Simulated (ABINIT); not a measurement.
**Beyond one shot: RbCdF3 (Pm-3m)**

How far does self-consistency move the gap of RbCdF3 (Pm-3m)?

Calculated with ABINIT 10.8.3; LDA and many-body steps on it, plane waves.

## (1) Starting point

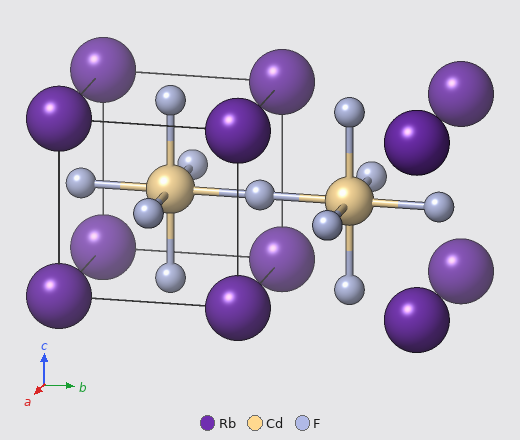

The cell as given, slightly off an axis (rubidium purple, cadmium orange, fluorine light blue). 1×2×1 cells are drawn. Some periodic images of atoms are drawn too.

The cell and positions are those that the Materials Project relaxed with its own functionals (PBE, PBE+U or r2SCAN), kept fixed.

## (2) Empty states on the mesh, 2×2×2 mesh, 90 bands

This step: ABINIT 10.8.3; DFT, LDA, plane waves, norm-conserving pseudopotentials.

The sums over transitions need many empty states on a uniform mesh; this step solves for them.

File run.abi:

```
acell 3*1.0 Angstrom
rprim 
  4.424980730000 0.000000000000 0.000000000000
  0.000000000000 4.424980730000 0.000000000000
  0.000000000000 0.000000000000 4.424980730000
ntypat 3
znucl 37 48 9
natom 5
typat 1 2 3 3 3
xred 
  0.000000000000 0.000000000000 0.000000000000
  0.500000000000 0.500000000000 0.500000000000
  0.000000000000 0.500000000000 0.500000000000
  0.500000000000 0.000000000000 0.500000000000
  0.500000000000 0.500000000000 0.000000000000
pp_dirpath "pseudos"
pseudos "Rb.upf, Cd.upf, F.upf"
ecut 47
ngkpt 2 2 2
nshiftk 1
shiftk 0 0 0
kptopt 1
chksymbreak 0
iscf -2
irdden 1
istwfk *1
nband 90
nbdbuf 8
tolwfr 1e-09
nstep 60
prtvol 0
indata_prefix "in"
outdata_prefix "out"
tmpdata_prefix "tmp"
```

Command:

```
$ OMP_NUM_THREADS=1 mpirun -n 8 abinit run.abi > log
```

Numbers of over 12 decimals in the logs are rounded to 6 here.

Log:

```text
.Version 10.8.3 of ABINIT. v10.8.2 released Aug 2026.

 Symmetries : space group Pm -3 m (#221); Bravais cP (primitive cubic)
[... echo of the input left out ...]
== DATASET  1 ==================================================================
-   mpi_nproc: 8, omp_nthreads: 1 (-1 if OMP is not activated)
-    --> not optimal distribution: autoparal keyword recommended in input file <--

--- !DatasetInfo
iteration_state: {dtset: 1, }
dimensions: {natom: 5, nkpt: 4, mband: 90, nsppol: 1, nspinor: 1, nspden: 1, mpw: 9045, }
cutoff_energies: {ecut:  47.0, pawecutdg:  -1.0, }
[...]
1.37455    1.43107    1.43107    1.47139    1.47139    1.47139    1.51408    1.51408
   1.51408    1.53636    1.53636    1.53636    1.55245    1.55245    1.55245    1.61140
   1.61142    1.61142
 prteigrs : prtvol=0 or 1, do not print more k-points.

== END DATASET(S) ==============================================================
================================================================================

 -outvars: echo values of variables after computation  --------
            nband          90
             nkpt           4
          spgroup         221
 [... the other variables as echoed above ...]

 Calculation completed.
```

The job ended after 39 s (8 MPI ranks of Arm Neoverse V1, shared host; peak memory 0.63 GiB; 5.2 min of CPU time).

Numbers from this step:

```yaml
gap: 2.920 eV
k_of_the_valence_top: 0.5, 0.5, 0.5
k_of_the_conduction_bottom: 0, 0, 0
least_direct_gap: 4.460 eV
k_points_computed: 4
lowest_point_of_the_top_converged_band_above_the_valence_top: 40.76 eV
```

On this mesh the gap is 2.920 eV.

The density comes from a self-consistent run that is not shown.

## (3) Screening, 2×2×2 mesh, 82 bands, screening to 106.1 eV

The RPA dielectric matrix is built and inverted for each q.

This step: RPA screening on LDA, plane waves, norm-conserving pseudopotentials.

run.abi, as its differences from that of step 2:

```diff
@@ -23,10 +23,11 @@
 chksymbreak 0
-iscf -2
-irdden 1
 istwfk *1
-nband 90
-nbdbuf 8
-tolwfr 1e-09
-nstep 60
-prtvol 0
+occopt 1
+irdwfk 1
+optdriver 3
+nband 82
+ecuteps 3.9
+inclvkb 2
+awtr 1
+symchi 1
 indata_prefix "in"
```

Log:

```text
.Version 10.8.3 of ABINIT. v10.8.2 released Aug 2026.

 Symmetries : space group Pm -3 m (#221); Bravais cP (primitive cubic)
[... echo of the input left out ...]
== DATASET  1 ==================================================================
-   mpi_nproc: 8, omp_nthreads: 1 (-1 if OMP is not activated)

--- !DatasetInfo
iteration_state: {dtset: 1, }
dimensions: {natom: 5, nkpt: 4, mband: 82, nsppol: 1, nspinor: 1, nspden: 1, mpw: 9045, }
cutoff_energies: {ecut:  47.0, pawecutdg:  -1.0, }
electrons: {nelect:   5.00000000E+01, charge:   0.00000000E+00, occopt:   1.00000000E+00, tsmear:   1.00000000E-02, }

 SCREENING: Calculation of the susceptibility and dielectric matrices

 Based on a program developped by R.W. Godby, V. Olevano, G. Onida, and L. Reining.
 Incorporated in ABINIT by V. Olevano, G.-M. Rignanese, and M. Torrent.
.Using double precision arithmetic ; gwpc =  8

[... cell and pseudopotentials left out ...]
--------------------------------------------------------------------------------

 ==== K-mesh for the wavefunctions ====
 Number of points in the irreducible wedge :     4
[... list of points left out ...]
 Together with 48 symmetry operations and time-reversal symmetry
 yields     8 points in the full Brillouin Zone.

 ==== Q-mesh for the screening function ====
 Number of points in the irreducible wedge :     4
[... list of points left out ...]
 Together with 48 symmetry operations and time-reversal symmetry
 yields     8 points in the full Brillouin Zone.

 setmesh: FFT mesh size selected  =    36x   36x   36
          total number of points  =        46656

 vcoul_init : cutoff-mode = AUXILIARY_FUNCTION
 q-points for optical limit:   1
     1)      0.000010    0.000020    0.000030

- screening: taking advantage of time-reversal symmetry
- Maximum band index for partially occupied states nbvw = 25
- Remaining bands to be divided among processors   nbcw = 57
- Number of bands treated by each node ~7

 Number of electrons calculated from density =   50.0000; Expected =   50.0000
 average of density, n =  0.085514
 r_s =    1.4081
 omega_plasma =   28.2082 [eV]

 calculating chi0 at frequencies [eV] :
  1    0.000000E+00    0.000000E+00
  2    0.000000E+00    2.820819E+01

--------------------------------------------------------------------------------
  q-point number  1        q = ( 0.000000, 0.000000, 0.000000) [r.l.u.]
--------------------------------------------------------------------------------
[... chi0 elements left out ...]
 For q-point:  0.000010 0.000020 0.000030
  dielectric constant =   2.4187
  dielectric constant without local fields =   2.5735

  Average fulfillment of the sum rule on Im[epsilon] for q-point    1 :     35.38  [%]
[... wings left out ...]
  q-point number  2        q = ( 0.500000, 0.000000, 0.000000) [r.l.u.]
--------------------------------------------------------------------------------
[... chi0 elements left out ...]
  Average fulfillment of the sum rule on Im[epsilon] for q-point    2 :     42.97  [%]

 [... 2 further q-points ...]
```

It took 12 s on 8 MPI ranks; peak memory 1.8 GiB.

Numbers from this step:

| Property | Result |
| --- | --- |
| ε∞ with local fields, on this mesh, along the program's q direction | 2.419 |
| the same without local fields | 2.574 |
| plasma frequency | 28.21 eV |
| plane waves in the screening matrix | 203 |

Local fields lower ε∞ by 6 %. On a Γ-centred mesh this coarse the value itself is usually too large, while a short band sum pulls it down.

## (4) G0W0

The self-energy is evaluated for the states that the input lists, and the levels follow from it, in one-shot runs by the linearised quasiparticle equation.

This step: G0W0 on LDA, plane waves, norm-conserving pseudopotentials.

run.abi, as its differences from that of step 3:

```diff
@@ -26,8 +26,17 @@
 irdwfk 1
-optdriver 3
+optdriver 4
 nband 82
+gwcalctyp 0
+ecutsigx 47
+symsigma 1
+nkptgw 2
+kptgw 
+  0.5000000000 0.5000000000 0.5000000000
+  0.0000000000 0.0000000000 0.0000000000
+bdgw 
+  24 28
+  23 28
 ecuteps 3.9
-inclvkb 2
-awtr 1
-symchi 1
+irdscr 1
+ppmodel 1
 indata_prefix "in"
```

Log:

```text
.Version 10.8.3 of ABINIT. v10.8.2 released Aug 2026.

 Symmetries : space group Pm -3 m (#221); Bravais cP (primitive cubic)
[... echo of the input left out ...]
== DATASET  1 ==================================================================
-   mpi_nproc: 8, omp_nthreads: 1 (-1 if OMP is not activated)

--- !DatasetInfo
iteration_state: {dtset: 1, }
dimensions: {natom: 5, nkpt: 4, mband: 82, nsppol: 1, nspinor: 1, nspden: 1, mpw: 9045, }
cutoff_energies: {ecut:  47.0, pawecutdg:  -1.0, }
electrons: {nelect:   5.00000000E+01, charge:   0.00000000E+00, occopt:   1.00000000E+00, tsmear:   1.00000000E-02, }

 SIGMA: Calculation of the GW corrections

 Based on a program developped by R.W. Godby, V. Olevano, G. Onida, and L. Reining.
 Incorporated in ABINIT by V. Olevano, G.-M. Rignanese, and M. Torrent.
.Using double precision arithmetic ; gwpc =  8

[... cell and pseudopotentials left out ...]
--------------------------------------------------------------------------------

 ==== K-mesh for the wavefunctions ====
 Number of points in the irreducible wedge :     4
[... list of points left out ...]
 Together with 48 symmetry operations and time-reversal symmetry
 yields     8 points in the full Brillouin Zone.

 ==== Q-mesh for screening function ====
 Number of points in the irreducible wedge :     4
[... list of points left out ...]
 Together with 48 symmetry operations and time-reversal symmetry
 yields     8 points in the full Brillouin Zone.

 vcoul_init : cutoff-mode = AUXILIARY_FUNCTION
 q-points for optical limit:   1
     1)      0.000010    0.000020    0.000030
 setmesh: FFT mesh size selected  =    54x   54x   54
          total number of points  =       157464

 Number of electrons calculated from density =   50.0000; Expected =   50.0000
 average of density, n =  0.085514
 r_s =    1.4081
 omega_plasma =   28.2082 [eV]

 === KS Band Gaps ===
  >>>> For spin  1
   Minimum direct gap =   4.4598 [eV], located at k-point      :   0.0000  0.0000  0.0000
   Fundamental gap    =   2.9194 [eV], Top of valence bands at :   0.5000  0.5000  0.5000
                                       Bottom of conduction at :   0.0000  0.0000  0.0000
 SIGMA fundamental parameters:
 PLASMON POLE MODEL  1
 number of plane-waves for SigmaX                 9045
 number of plane-waves for SigmaC and W            203
 number of plane-waves for wavefunctions          9045
 number of bands                                    82
 number of independent spin polarizations            1
 number of spinorial components                      1
 number of k-points in IBZ                           4
 number of q-points in IBZ                           4
 number of symmetry operations                      48
 number of k-points in BZ                            8
 number of q-points in BZ                            8
 number of frequencies for dSigma/dE                 9
 frequency step for dSigma/dE [eV]                0.25
 number of omega for Sigma on real axis              0
 max omega for Sigma on real axis  [eV]           0.00
 zcut for avoiding poles [eV]                     0.10

 EPSILON^-1 parameters (SCR file):
 dimension of the eps^-1 matrix on file            203
 dimension of the eps^-1 matrix used               203
 number of plane-waves for wavefunctions          9045
 number of bands                                    82
 number of q-points in IBZ                           4
 number of frequencies                               2
 number of real frequencies                          1
 number of imag frequencies                          1

 matrix elements of self-energy operator (all in [eV])

 Perturbative Calculation

--- !SelfEnergy_ee
iteration_state: {dtset: 1, }
kpoint     : [   0.500,    0.500,    0.500, ]
spin       : 1
KS_gap     :    7.414
QP_gap     :   10.861
Delta_QP_KS:    3.447
data: !SigmaeeData |
     Band     E0 <VxcDFT>   SigX SigC(E0)      Z dSigC/dE  Sig(E)    E-E0       E
       24   0.632 -25.499 -32.031   4.945   0.814  -0.229 -26.790  -1.292  -0.660
       25   0.632 -25.499 -32.031   4.945   0.814  -0.229 -26.790  -1.292  -0.660
       26   8.046 -10.260  -4.894  -2.920   0.881  -0.135  -8.104   2.156  10.201
       27   8.046 -10.260  -4.894  -2.920   0.881  -0.135  -8.104   2.156  10.201
       28   8.046 -10.260  -4.894  -2.920   0.881  -0.135  -8.104   2.156  10.201

--- !SelfEnergy_ee
iteration_state: {dtset: 1, }
kpoint     : [   0.000,    0.000,    0.000, ]
spin       : 1
KS_gap     :    4.460
QP_gap     :    8.102
Delta_QP_KS:    3.642
data: !SigmaeeData |
     Band     E0 <VxcDFT>   SigX SigC(E0)      Z dSigC/dE  Sig(E)    E-E0       E
       23  -0.909 -21.808 -29.277   5.538   0.791  -0.263 -23.336  -1.528  -2.437
       24  -0.909 -21.808 -29.277   5.538   0.791  -0.263 -23.336  -1.528  -2.437
       25  -0.909 -21.808 -29.277   5.538   0.791  -0.263 -23.336  -1.528  -2.437
       26   3.551 -12.449  -7.178  -2.854   0.875  -0.143 -10.335   2.114   5.665
       27   8.599  -8.476  -3.443  -2.770   0.891  -0.122  -6.459   2.017  10.616
       28   8.599  -8.476  -3.443  -2.770   0.891  -0.122  -6.459   2.017  10.616

== END DATASET(S) ==============================================================
================================================================================

 -outvars: echo values of variables after computation  --------
           etotal      0.0000000000E+00
            nband          82
             nkpt           4
          spgroup         221
 [... the other variables as echoed above ...]

 Calculation completed.
```

Run time: 5.7 s. Hardware: 8 MPI ranks; peak memory 0.5 GiB; 44 s of CPU time.

Numbers from this step:

| Quantity | Value |
| --- | --- |
| G0W0 gap on the points computed | 6.325 eV |
| starting gap on the mesh | 2.920 eV |
| k of the valence top | 0.5, 0.5, 0.5 |
| k of the conduction bottom | 0, 0, 0 |
| Z at the valence top | 0.814 |
| Z at the conduction bottom | 0.875 |
| least direct G0W0 gap on the computed points | 8.102 eV |

The gap on the mesh goes from 2.92 eV to 6.33 eV, a correction of +3.41 eV.

## (5) evGW0, cycle 1

This step: evGW0 on LDA, plane waves, norm-conserving pseudopotentials.

run.abi, as its differences from that of step 4:

```diff
@@ -28,12 +28,16 @@
 nband 82
-gwcalctyp 0
+gwcalctyp 10
 ecutsigx 47
 symsigma 1
-nkptgw 2
+nkptgw 4
 kptgw 
+  0.0000000000 0.0000000000 0.0000000000
+  0.5000000000 0.0000000000 0.0000000000
+  0.5000000000 0.5000000000 0.0000000000
   0.5000000000 0.5000000000 0.5000000000
-  0.0000000000 0.0000000000 0.0000000000
 bdgw 
-  24 28
-  23 28
+  9 35
+  9 35
+  9 35
+  9 35
 ecuteps 3.9
```

Log:

```text
.Version 10.8.3 of ABINIT. v10.8.2 released Aug 2026.

 Symmetries : space group Pm -3 m (#221); Bravais cP (primitive cubic)
[... echo of the input left out ...]
== DATASET  1 ==================================================================
-   mpi_nproc: 8, omp_nthreads: 1 (-1 if OMP is not activated)

--- !DatasetInfo
iteration_state: {dtset: 1, }
dimensions: {natom: 5, nkpt: 4, mband: 82, nsppol: 1, nspinor: 1, nspden: 1, mpw: 9045, }
cutoff_energies: {ecut:  47.0, pawecutdg:  -1.0, }
electrons: {nelect:   5.00000000E+01, charge:   0.00000000E+00, occopt:   1.00000000E+00, tsmear:   1.00000000E-02, }

 SIGMA: Calculation of the GW corrections

 Based on a program developped by R.W. Godby, V. Olevano, G. Onida, and L. Reining.
 Incorporated in ABINIT by V. Olevano, G.-M. Rignanese, and M. Torrent.
.Using double precision arithmetic ; gwpc =  8

[... cell and pseudopotentials left out ...]
--------------------------------------------------------------------------------

 ==== K-mesh for the wavefunctions ====
 Number of points in the irreducible wedge :     4
[... list of points left out ...]
 Together with 48 symmetry operations and time-reversal symmetry
 yields     8 points in the full Brillouin Zone.

 ==== Q-mesh for screening function ====
 Number of points in the irreducible wedge :     4
[... list of points left out ...]
 Together with 48 symmetry operations and time-reversal symmetry
 yields     8 points in the full Brillouin Zone.

 vcoul_init : cutoff-mode = AUXILIARY_FUNCTION
 q-points for optical limit:   1
     1)      0.000010    0.000020    0.000030
 setmesh: FFT mesh size selected  =    54x   54x   54
          total number of points  =       157464

 Number of electrons calculated from density =   50.0000; Expected =   50.0000
[...]
--- !SelfEnergy_ee
iteration_state: {dtset: 1, }
kpoint     : [   0.500,    0.500,    0.000, ]
spin       : 1
KS_gap     :    6.601
QP_gap     :   10.433
Delta_QP_KS:    3.832
data: !SigmaeeData |
     Band     E_DFT   <VxcDFT>   E(N-1)  <Hhartree>   SigX  SigC[E(N-1)]    Z     dSigC/dE  Sig[E(N)]  DeltaE  E(N)_pert E(N)_diago
[...]
--- !SelfEnergy_ee
iteration_state: {dtset: 1, }
kpoint     : [   0.500,    0.500,    0.500, ]
spin       : 1
KS_gap     :    7.414
QP_gap     :   10.861
Delta_QP_KS:    3.447
data: !SigmaeeData |
     Band     E_DFT   <VxcDFT>   E(N-1)  <Hhartree>   SigX  SigC[E(N-1)]    Z     dSigC/dE  Sig[E(N)]  DeltaE  E(N)_pert E(N)_diago
[...]
34    13.082   -10.942    13.082    24.024    -4.860    -2.774     0.885    -0.131    -8.017     2.925    16.008    16.390
       35    13.082   -10.942    13.082    24.024    -4.860    -2.774     0.885    -0.131    -8.017     2.925    16.008    16.390

 New Fermi energy :        9.221611E-02 Ha ,    2.509328E+00 eV

 === QP Band Gaps ===
  >>>> For spin  1
   Minimum direct gap =   8.8072 [eV], located at k-point      :   0.0000  0.0000  0.0000
   Fundamental gap    =   6.9169 [eV], Top of valence bands at :   0.5000  0.5000  0.0000
                                       Bottom of conduction at :   0.0000  0.0000  0.0000

 writing QP data on file : out_QPS

 Convergence of QP corrections
 >>>>> For spin  1 <<<<<
.  kptgw no:  1; Maximum DeltaE = (   2.017   0.000) for band index: 27
.  kptgw no:  2; Maximum DeltaE = (  -1.636   0.000) for band index: 25
.  kptgw no:  3; Maximum DeltaE = (   2.194  -0.000) for band index: 27
.  kptgw no:  4; Maximum DeltaE = (  -1.571  -0.000) for band index: 21

== END DATASET(S) ==============================================================
================================================================================

 -outvars: echo values of variables after computation  --------
           etotal      0.0000000000E+00
            nband          82
             nkpt           4
          spgroup         221
 [... the other variables as echoed above ...]

 Calculation completed.
```

Wall time 24 s (8 MPI ranks); peak memory 4.2 GiB; 3.2 min of CPU time.

This step gave:

```
quasiparticle gap on the mesh                         : 6.917 eV
gap of the density functional on the mesh             : 2.920 eV
k of the valence top                                  : 0.5, 0.5, 0
k of the conduction bottom                            : 0, 0, 0
Z at the valence top                                  : 0.814
Z at the conduction bottom                            : 0.875
least direct quasiparticle gap on the computed points : 8.807 eV
```

Against G0W0 in ABINIT (2×2×2 mesh, 82 bands, screening to 106.1 eV, Godby-Needs plasmon pole), the gap moves by +0.592 eV. This first cycle still uses the starting levels; it takes the full correction, at all points of the mesh, and its linearised value is 6.320 eV.

## (6) evGW0, cycle 2

The corrected levels of the last cycle go back in.

run.abi, as its differences from that of step 5:

```diff
@@ -45,2 +45,3 @@
 ppmodel 1
+irdqps 1
 indata_prefix "in"
```

Log:

```text
.Version 10.8.3 of ABINIT. v10.8.2 released Aug 2026.

 Symmetries : space group Pm -3 m (#221); Bravais cP (primitive cubic)
[... echo of the input left out ...]
== DATASET  1 ==================================================================
-   mpi_nproc: 8, omp_nthreads: 1 (-1 if OMP is not activated)

--- !DatasetInfo
iteration_state: {dtset: 1, }
dimensions: {natom: 5, nkpt: 4, mband: 82, nsppol: 1, nspinor: 1, nspden: 1, mpw: 9045, }
cutoff_energies: {ecut:  47.0, pawecutdg:  -1.0, }
[...]
.  kptgw no:  2; Maximum DeltaE = (   0.050  -0.000) for band index: 18
.  kptgw no:  3; Maximum DeltaE = (   0.044   0.000) for band index: 18
.  kptgw no:  4; Maximum DeltaE = (   0.039  -0.000) for band index: 21

== END DATASET(S) ==============================================================
================================================================================

 -outvars: echo values of variables after computation  --------
           etotal      0.0000000000E+00
            nband          82
             nkpt           4
          spgroup         221
 [... the other variables as echoed above ...]

 Calculation completed.
```

Run time: 24 s. Hardware: 8 MPI ranks; peak memory 4.2 GiB; 3.2 min of CPU time.

This step gave:

| Item | Value |
| --- | --- |
| quasiparticle gap on the mesh | 6.791 eV |
| gap of the density functional on the mesh | 2.920 eV |
| k of the valence top | 0.5, 0.5, 0 |
| k of the conduction bottom | 0, 0, 0 |
| least direct quasiparticle gap on the computed points | 8.666 eV |

Against the cycle before, the gap moves by −0.126 eV.

[end of part 1 of 3]

[Paths, hosts, dates, memory and timing lines, banners, echoed tables and standing remarks are left out of the program output.]

[Logs are printed without paths, hosts, clocks, repeated set-up lines and the standing remarks that a program may print on its own settings, such as how far it seeks lower states.]

[Runs of the session that timed out or met a known fault of the program may be left out.]

[Hosts, paths, dates, database ids (printed as entryN), source tags and the programs' standing remarks are cut or masked in the printed files.]

[G0W0 gaps are taken among the corrected bands and points alone; a level outside them can change the order at an edge.]

[Where the unnamed code stands beside ABINIT at settings called matched, ABINIT's density can come from a denser mesh and the files from another edition; pairs whose starting gaps differed by over 0.03 eV were left out, so agreement reads better than it is.]
